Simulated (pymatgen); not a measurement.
# Replacing Ti by Hf in TiCl₃: what the powder lines tell

TiCl₃ in the monoclinic space group C2/c, a = 6.064 Å, b = 10.570 Å, c = 11.710 Å and β = 90.3°. Kinematic patterns for neutrons of 1.909 Å, with 50 % of the Ti atoms replaced at random by Hf. Each pattern is scaled to its strongest line.

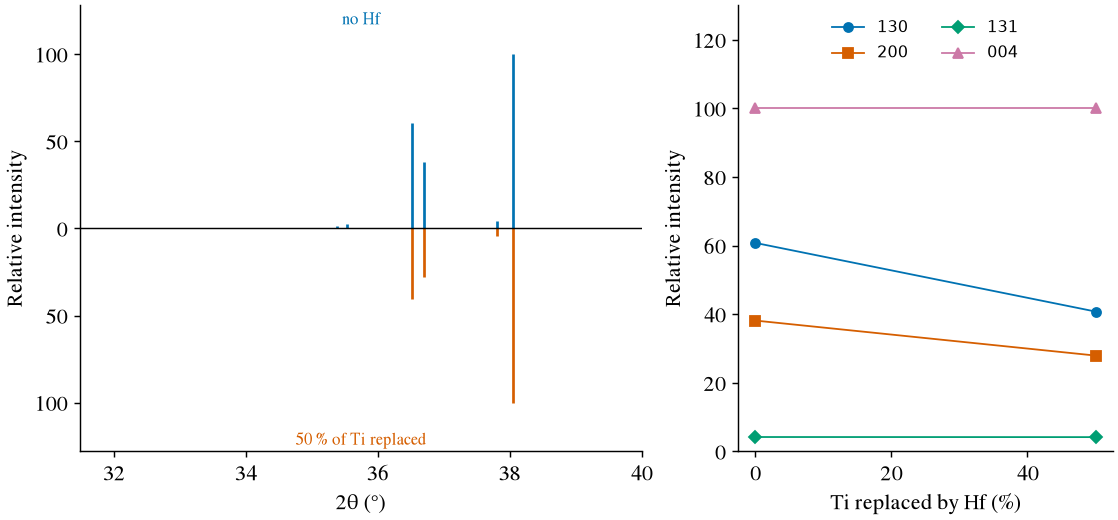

(130) at 36.52° changes most, from 61 % of the strongest line to 41 %. The cell was kept fixed, so the lines stay where they are; in a real solid solution the lattice constants would change too and shift them.

Unless a measurement is named, the values are calculated.

Measured cost of the runs behind these results (pymatgen, neutron powder pattern, TiCl3): 2 runs, 1.4 s each, on 1 thread of Arm Neoverse V1, shared host.
